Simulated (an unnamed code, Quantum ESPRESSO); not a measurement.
System: BN, space group Fmm2.

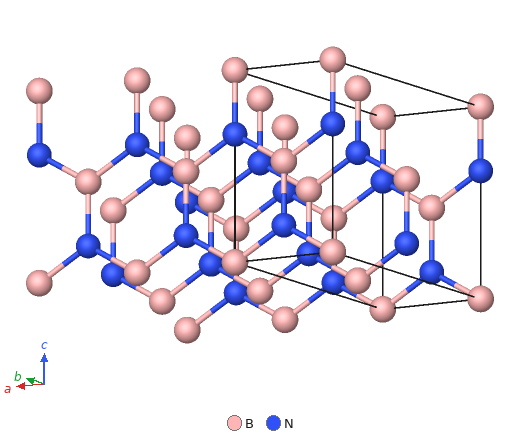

The structure (boron pink, nitrogen blue). 3×1×1 conventional cells are drawn. Some periodic images of atoms are drawn too.

It takes space group Fmm2 (No. 42, orthorhombic). The conventional cell has a = 2.493 Å, b = 6.516 Å, c = 4.311 Å, α = 90.00°, β = 90.00°, γ = 90.00°. B has 3 N at 1.44 Å nearest. Nearest to N lie 3 B at 1.44 Å. Farther neighbours and most contacts between anions are not listed.

```xyz
2
Lattice="0.0000 3.2579 2.1557 1.2466 0.0000 2.1557 1.2466 3.2579 0.0000" Properties=species:S:1:pos:R:3 pbc="T T T"
B     1.2466    3.2579    0.0006
N     1.2466    3.2579    2.8738
```

Computed with the unnamed code: DFT LDA, scalar-relativistic, plane waves, PAW. Run with cutoff 420 eV, 10×10×10 k-mesh, fixed occupations. Semilocal functionals usually give gaps that are too small, and light masses that are too light along with them.

Predict the ε₀ (ions relaxed, fixed cell).

The orthorhombic system has no axis of order above two, so three different principal values are allowed. Polar modes add to the electronic screening, so the static value lies above ε∞ (4.21 on average), here by 1.31. The principal values of the ε₀ (ions relaxed, fixed cell) are 3.19, 6.67 and 6.70.

ε₀ (ions relaxed, fixed cell):

```
6.67 0.00 0.00
0.00 3.19 0.00
0.00 0.00 6.70
```

Wall times in the study that this comes from, which may hold more runs than are used here (LDA, BN, 2 atoms), on shared hosts:

| program | run | k-mesh | cutoff | dense mesh | hardware | runs | wall time |
| --- | --- | --- | --- | --- | --- | --- | --- |
| unnamed code | SCF | 8×8×8 | 420 eV | – | 4 threads of AMD EPYC 7R13 (Zen 3) | 1 | 0.57 s |
| unnamed code | relaxation of atoms | 10×10×10 | 420 eV | – | 4 threads of AMD EPYC 7R13 (Zen 3) | 1 | 1.9 s |
| unnamed code | SCF, dense-mesh levels and bands, from a saved state | 10×10×10 | 420 eV | 12×12×12 | 4 threads of AMD EPYC 7R13 (Zen 3) | 1 | 2.4 s |
| unnamed code | SCF and states at listed k-points, from a saved state | 10×10×10 | 420 eV | – | 4 threads of AMD EPYC 7R13 (Zen 3) | 3 | 1.4 to 1.7 s each |
| unnamed code | relaxation of atoms and states at listed k-points | 8×8×8 | 420 eV | – | 4 threads of AMD EPYC 7R13 (Zen 3) | 8 | 0.82 to 2.5 s each |
| unnamed code | DFPT phonons | 10×10×10 | 420 eV | – | 4 threads of AMD EPYC 7R13 (Zen 3) | 1 | 24 s |

Each time is that of one step. Some steps read the files of earlier runs, which need not all be listed here.

[Launcher and loader lines and one remark on files are left out of these logs.]

[Logs are printed without paths, hosts, clocks, repeated set-up lines and the standing remarks that a program may print on its own settings, such as how far it seeks lower states.]

[Hosts, paths, dates, database ids (printed as entryN), source tags and the programs' standing remarks are cut or masked in the printed files.]

[This study's Quantum ESPRESSO runs used version 7.5.]
